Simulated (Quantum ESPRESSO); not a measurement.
# Mg: phonon dispersion

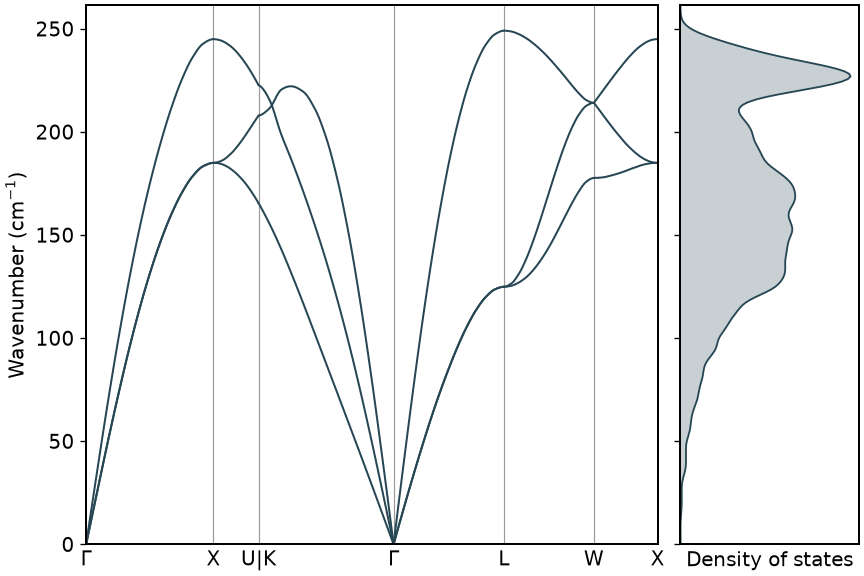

Mg, cubic, space group Fm3̄m (No. 225), a = 4.440 Å. The plot shows phonons computed with LDA in Quantum ESPRESSO by linear response on a 4 × 4 × 4 mesh of wavevectors, at the computed lattice constants. The density of states beside it is slightly smoothed.

One atom in the primitive cell leaves just the three acoustic branches. The density of states peaks near 227 cm⁻¹; half of all modes lie below 169 cm⁻¹. Along Γ–X, for example, the two lowest branches coincide: they are the transverse acoustic pair, which reaches 185 cm⁻¹ at X. At 300 K the thermal energy kT corresponds to 209 cm⁻¹; the harmonic heat capacity then reaches 94 % of the classical 3R per mole of atoms.

Mg normally takes another structure (P6₃/mmc).

The underlying crystal structure is not the ambient form of Mg, or its cell was measured under non-ambient conditions.

Wall times in the study that this comes from, which may hold more runs than are used here (LDA, Mg, 1 atom, k-mesh 16×16×16, cutoff 92 Ry), on shared hosts:

| program | run | q-mesh | hardware | wall time |
| --- | --- | --- | --- | --- |
| Quantum ESPRESSO's pw.x | SCF | – | 4 MPI ranks of Intel Xeon Platinum 8488C (Sapphire Rapids) | 12 s |
| Quantum ESPRESSO's ph.x | phonons by linear response | 4×4×4 | 4 MPI ranks of Intel Xeon Platinum 8488C (Sapphire Rapids) | 49 min |
| Quantum ESPRESSO's matdyn.x | phonon dispersion | 4×4×4 | 1 thread of Intel Xeon Platinum 8488C (Sapphire Rapids) | 0.72 s |

Each time is that of one step. Some steps read the files of earlier runs, which need not all be listed here.

[This study's Quantum ESPRESSO runs used version 7.5.]
